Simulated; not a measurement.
**Run report: MoN2, single-point calculation**

System: MoN2 (C2/m, 6 atoms in the cell).
Method: DFT PBEsol, scalar-relativistic, plane waves, PAW, no spin polarisation.

The structure derives from a Materials Project entry.

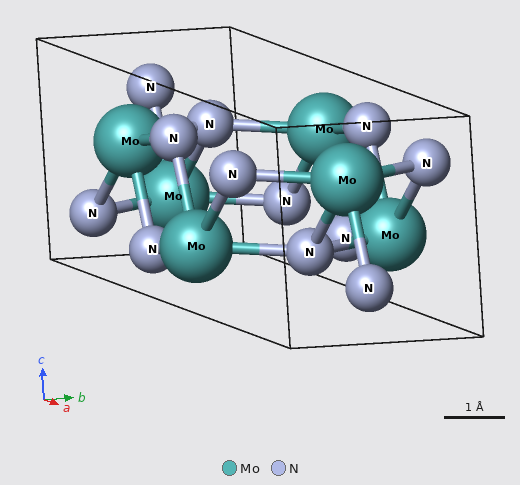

The structure as given in the input (ball-and-stick view of the cell 2 times as large as that of the calculation, set on its symmetry axes, seen slightly off an axis). An atom can appear more than once, as a periodic image. Near neighbours in the periodic cell (some may lie outside the picture): Mo has 6 N at 1.91 to 2.21 Å; N has 3 Mo at 1.91 to 2.21 Å.

## The input
```yaml
crystal:
  lattice:
    - [5.3561408285, -1.7518845965, 0.6796917308]
    - [5.3561408285, 1.7518845965, 0.6796917308]
    - [-1.0903625239, 0.0, 3.5544505503]
  atoms:
    - { symbol: Mo, position: [0.3735367709, 0.3735367709, 0.6871860333] }
    - { symbol: Mo, position: [0.6264632291, 0.6264632291, 0.3128139667] }
    - { symbol: "N", position: [0.1958566007, 0.1958566007, 0.2891546283] }
    - { symbol: "N", position: [0.8041433993, 0.8041433993, 0.7108453717] }
    - { symbol: "N", position: [0.4401686594, 0.4401686594, 0.2231490441] }
    - { symbol: "N", position: [0.5598313406, 0.5598313406, 0.7768509559] }
basis:
  ecutwfc: 420
kpoints:
  mp_grid: { grid: [10, 10, 10] }
hamiltonian:
  xc: pbesol
scf:
  occupations: { method: gaussian, width: 0.15 }
output:
  forces: true
  stress: true
  eigenvalues: true
  write_density: true
  write_potential: true
  elf: true
  volumetric_format: npy
```

Launch command:
```bash
dft run input.yaml --threads 2 --pin off --max-ram 5120MiB --backend cpu --events-out ev --progress --plain --runs-dir out
```

## Output
```
Engine: dft, x86_64-unknown-linux-gnu
Pseudopotentials: kind: paw
Pseudopotential: Mo, paw, valence charge 14, recommended cutoff 420 eV (normal), Mo.paw
Pseudopotential: N, paw, valence charge 5, recommended cutoff 420 eV (normal), N.paw
Functional definition: PBEsol
  exchange = pbesol_x
  correlation = pbesol_c
Crystal: 6 atoms, lattice volume = 69.302 Å³
Basis set: ecut = 420 eV, 1373 PW (Γ), exchange–correlation on 80×80×50 points (8 copies of the dense FFT grid, shifted against one another)
Bands: 30, of which v1, the nominal top of the filled ones, is band 24 counted from 1 (23 counted from 0)
Symmetry: 4 space group operations
Space group: C2/m (ITA 12), of the structure as read, at distance tolerance 4.1e-5 Å
k-points: 282 of 1000
Non-local potential: Mo, projectors of the file, l = 0: 3, l = 1: 2, l = 2: 2, l = 3: 1
Non-local potential: N, projectors of the file, l = 0: 2, l = 1: 2, l = 2: 1
PAW form: soft (Blöchl's): semilocal exchange-correlation on the pseudo side does not see the compensation charge
PAW frozen core: Mo, regenerated for the run's functional, and the local potential with it (the file was generated under x = pbe(κ = 0.804, μ = 0.2195149727645171), c = pbe(β = 0.06672455060314922))
PAW frozen core: N, regenerated for the run's functional, and the local potential with it (the file was generated under x = pbe(κ = 0.804, μ = 0.2195149727645171), c = pbe(β = 0.06672455060314922))
PAW one-centre angular grid: Mo, 590 points (default); XC on 64 Gauss nodes
PAW one-centre angular grid: N, 110 points (default); XC on 64 Gauss nodes
Initial density: superposition of atomic densities (neutral atoms: chi_scale 0, normalization atom), corrected by the library's trained network
Initial wavefunctions: pseudopotential atomic-orbital guess
Functional: x = pbesol(κ = 0.804, μ = 0.12345679012345678), c = pbesol(β = 0.046)
SCF iter   1: F=—  HF=-11309.111302 eV  |F-HF|=—  |Δ(HF+E_count)|=         —  Δρ=1.25e-2  dr2=8.66e-2  ethr=1.77e-3  ⟨swp⟩=5.3  Hψ=33852  notcnv=0
preconditioner: auto → Kerker (q_TF=auto, 2.566 Å⁻¹)  [metal: Δε(μ)=0.024 eV  Ē_g=8.693 eV  σ=0.150 eV  W_gap=0.09  n_scr=22 (ndim 8)  ℏωp=25.2 eV  f_vac=0.019  D(μ)=0.43/eV (n_scr^D=0)]
SCF iter   2: F=—  HF=-11309.099721 eV  |F-HF|=—  |Δ(HF+E_count)|=   1.16e-2  Δρ=6.59e-3  dr2=1.65e-2  ethr=1.80e-4  ⟨swp⟩=1.0  Hψ=10717  notcnv=0
SCF iter   3: F=—  HF=-11309.097634 eV  |F-HF|=—  |Δ(HF+E_count)|=   2.09e-3  Δρ=2.52e-3  dr2=7.45e-3  ethr=3.45e-5  ⟨swp⟩=2.0  Hψ=12236  notcnv=0
SCF iter   4: F=—  HF=-11309.096912 eV  |F-HF|=—  |Δ(HF+E_count)|=   7.22e-4  Δρ=8.79e-4  dr2=1.01e-3  ethr=1.55e-5  ⟨swp⟩=2.1  Hψ=10727  notcnv=0
SCF iter   5: F=—  HF=-11309.097036 eV  |F-HF|=—  |Δ(HF+E_count)|=   1.24e-4  Δρ=1.04e-3  dr2=1.03e-3  ethr=2.10e-6  ⟨swp⟩=2.0  Hψ=11574  notcnv=0
SCF iter   6: F=—  HF=-11309.096932 eV  |F-HF|=—  |Δ(HF+E_count)|=   1.04e-4  Δρ=2.30e-4  dr2=5.56e-5  ethr=2.10e-6  ⟨swp⟩=2.0  Hψ=10172  notcnv=0
SCF iter   7: F=—  HF=-11309.096943 eV  |F-HF|=—  |Δ(HF+E_count)|=   1.06e-5  Δρ=1.10e-4  dr2=1.14e-5  ethr=1.16e-7  ⟨swp⟩=2.0  Hψ=11643  notcnv=0
SCF iter   8: F=—  HF=-11309.096942 eV  |F-HF|=—  |Δ(HF+E_count)|=   9.46e-7  Δρ=1.89e-5  dr2=4.53e-7  ethr=2.38e-8  ⟨swp⟩=2.0  Hψ=10847  notcnv=0
SCF iter   9: F=-11309.096942 eV  HF=-11309.096942 eV  |F-HF|=1.98e-8  |Δ(HF+E_count)|=   2.10e-8  Δρ=5.70e-6  dr2=4.83e-8  ethr=2.08e-10  ⟨swp⟩=12.4  Hψ=55528  notcnv=0
SCF 1 converged in 9 iterations: F = -11309.096942 eV  dr2 = 4.83e-8
  greatest PAW one-centre occupation: 0.999 electrons in one spin orbital (limit 2), on the Mo atom at site 1 (counted from 0), in its partial waves of l = 0
SCF converged after 9 iterations
Free energy (F): -11309.096942 eV
Harris-Foulkes:  -11309.096942 eV  (|F-HF|=1.98e-8)
Internal energy: -11309.091632 eV  (E = F + TS)
E sigma→0 (E₀):  -11309.094287 eV
Entropy (-TS):   -0.005310 eV (-0.885 meV/atom)
Fermi energy:    11.913881 eV
--- Per-component energies (eV) ---
  E_band       = -302.596315
  E_kinetic    = 1395.792682
  E_local      = -3185.796471  (includes V_loc(G=0)·N_el)
  E_nonlocal   = 468.848153
  E_hartree    = 1068.834512
  E_xc         = -599.259675
  E_vxc        = -756.085685  (∫ρ·V_xc dr)
  E_paw        = -6774.409845  (= ΣΔE_a)
  E_vpaw       = -363.023403  (= ΣTr[D̂ρ^β])
  E_aug_tail   = 0.000356  (compensation charges beyond the density's cutoff)
  E_ewald      = -3683.632337
  E_core_change = 0.530994  (= ΣΔE_core)
  E_smearing   = -0.005310  (= −TS)
  E_closure    = -0.000000  (closes the sum)
  Σ components = -11309.096942   (vs F -11309.096942, Δ=0.00e0)
--- Forces (eV/Å), atoms counted from 1 ---
  atom   1  Mo    -0.00280416    -0.00000000     0.00252970
  atom   2  Mo     0.00280416     0.00000000    -0.00252970
  atom   3  N     -0.00043113    -0.00000000    -0.00032617
  atom   4  N      0.00043113     0.00000000     0.00032617
  atom   5  N     -0.00048672     0.00000000    -0.00103000
  atom   6  N      0.00048672    -0.00000000     0.00103000
  max |Σ_I F_I| component: 4.34e-19 eV/Å
--- Stress (GPa, compression-positive) ---
        0.019611      -0.000000      -0.004545
       -0.000000       0.018751       0.000000
       -0.004545       0.000000      -0.027880
  P = ⅓ Tr σ = 0.0035 GPa (0.035 kbar)
--- Band table (eV; the first three rows and the last of 282) ---
  k-point 0: bands = ["-49.8784", "-49.8467", "-24.2510", "-24.0322", "-24.0007", "-23.9870", "-23.9460", "-23.8798", "-3.8341", "-2.0839", "-1.7013", "-1.3517", "5.2864", "5.9156", "6.3041", "6.6624", "7.5233", "8.0601", "9.2521", "9.8005", "9.9923", "10.6009", "11.7535", "11.8741", "11.9084", "12.2350", "15.0016", "15.9940", "16.5022", "16.8427"]
  k-point 1: bands = ["-49.8775", "-49.8470", "-24.2450", "-24.0326", "-23.9994", "-23.9966", "-23.9486", "-23.8884", "-3.7482", "-2.0709", "-1.7144", "-1.3104", "5.2427", "5.9880", "6.3142", "6.5686", "7.4859", "8.1185", "9.3417", "9.8366", "9.8734", "10.5096", "11.3873", "11.7881", "11.9151", "12.8787", "14.8513", "15.4333", "16.4486", "16.8012"]
  k-point 2: bands = ["-49.8751", "-49.8481", "-24.2282", "-24.0335", "-24.0192", "-23.9962", "-23.9582", "-23.9113", "-3.5085", "-2.0272", "-1.7529", "-1.2307", "5.1863", "6.2342", "6.3415", "6.4359", "7.3877", "8.0322", "9.4950", "9.6899", "10.0198", "10.1396", "10.9202", "11.5305", "12.2840", "13.6393", "14.3023", "14.7215", "16.3776", "16.7289"]
  k-point 281: bands = ["-49.8667", "-49.8531", "-24.2003", "-24.1425", "-24.0353", "-23.9885", "-23.9699", "-23.9009", "-2.7435", "-1.8919", "-1.6575", "-1.4344", "5.6170", "5.7472", "6.3403", "7.4543", "7.4752", "7.9846", "8.6936", "9.0087", "9.3421", "9.6314", "10.4532", "11.0781", "12.8436", "13.7479", "13.9474", "15.1193", "16.8850", "17.1358"]
```

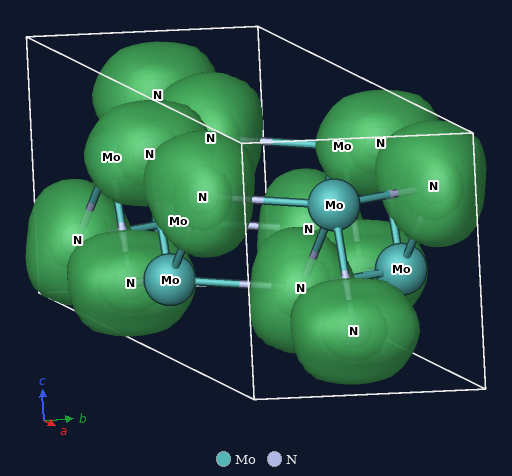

Isosurface of the electron localisation function at 0.7 (green), seen slightly off an axis. Only the valence region is drawn (cores and ρ < 0.01 e/Å³ removed). Sticks mark near contacts. The outline is the cell set on symmetry axes. Profiles from the grid: Mo–N (1.91 Å): the ELF peaks at about 0.80 in the valence shell of N, 0.6 Å from its nucleus, and drops to about 0.35 between the two atoms. Mo–N (1.98 Å): the ELF is about 0.35 at the midpoint. The fields are those of the smooth PAW valence density.

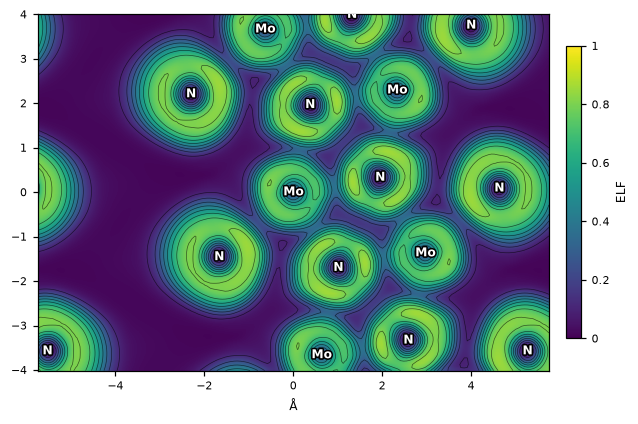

ELF on the (010) plane of the conventional cell. Mo–N (2.00 Å): the ELF is about 0.35 at the midpoint. Mo–N (2.21 Å): the ELF is about 0.25 at the midpoint; a polar contact without a shared pair, in a metal. The strong features right at Mo lie inside the PAW spheres (semicore, d or f shells) and say nothing about bonding.

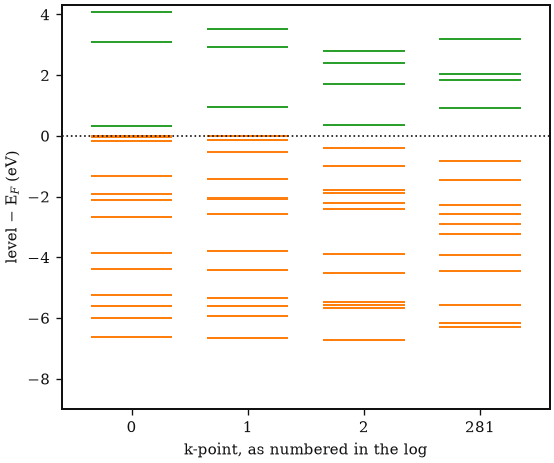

Kohn–Sham levels near the Fermi level (dotted) at the few k-points that the log prints; levels within 0.02 eV of each other stand side by side. The system is metallic on the full mesh.

## Results in brief

| quantity | value |
| --- | --- |
| outcome | converged |
| space group (tolerance 0.01 Å) | C2/m (12) |
| electrons treated | 48 |
| free energy | −11309.0969 eV |
| Fermi energy | 11.914 eV |
| gap on the k-point mesh | none (metallic) |
| pressure | 0.00 GPa |
| largest force (length of the vector) | 0.004 eV/Å |
| hardware | 2 threads of Intel Xeon (Sapphire Rapids), 192 GiB of memory available, shared host |
| wall time | 22 s (CPU time 43 s) |
| peak memory | 0.7 GiB |
